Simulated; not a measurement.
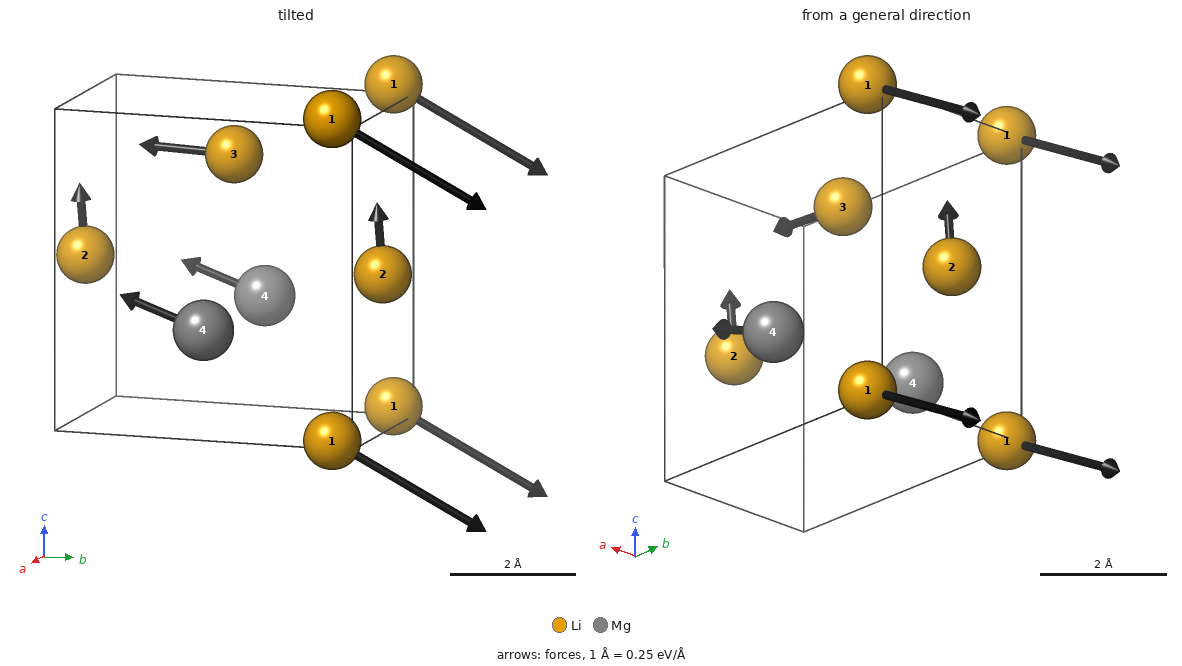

Spheres-only model, viewed slightly off an axis and from a general direction. Lines trace the edges of the simulation cell. The arrows are the computed forces on the atoms.

System: Li$_{3}$Mg. Results below were computed with an electronic-structure code, DFT PBE, scalar-relativistic, plane waves, PAW; the settings were cutoff 420 eV, k-points on a 14×8×8 grid, Gaussian smearing of 0.1 eV, no spin polarisation.

### Has this structure been optimised to equilibrium?

No. The atoms still feel forces of up to about 0.62 eV/Å, far above a usual threshold of 0.01 to 0.03 eV/Å.

### Name the atom under the greatest force.

Li1, about 0.62 eV/Å.

### State the average force for each kind of atom.

Mean magnitudes: about Li 0.37 eV/Å, Mg 0.26 eV/Å.

It goes back to a structure listed in the Materials Project. The cell was then strained or its atoms displaced on purpose. A calculation with the program used it as input.

Run time: the PBE single point behind this (4 atoms in its input) took 33 s of wall time on one thread (processor not recorded). The program was a development build.
